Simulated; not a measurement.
# Structure of CaSeO₃

CaSeO₃ in the monoclinic space group P2₁/c, a = 6.365 Å, b = 6.761 Å, c = 8.093 Å and β = 126.6°. Cell and atoms were relaxed with PBEsol.

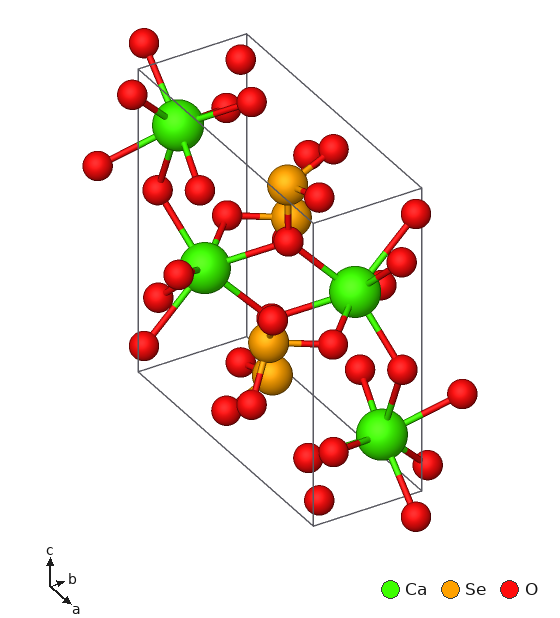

Thin lines mark the conventional cell. Atoms beyond the cell are drawn where they complete the neighbours of those inside.

Each Ca has seven O neighbours, six at 2.35–2.45 Å and one at 2.63 Å. Each Se has three O neighbours, 1.70–1.73 Å away. Taken together, the bonds run through the whole crystal in three dimensions.

The conventional cell holds 4 formula units in 279.7 Å³, which makes a density of 3.97 g/cm³. The run says nothing on whether this crystal structure is the stable one.

Run time: 3.2 min on 4 threads of Arm Neoverse V2, shared host (cell relaxation, PBEsol, CaSeO3, 20 atoms, k-mesh 6×4×5, cutoff 420 eV).
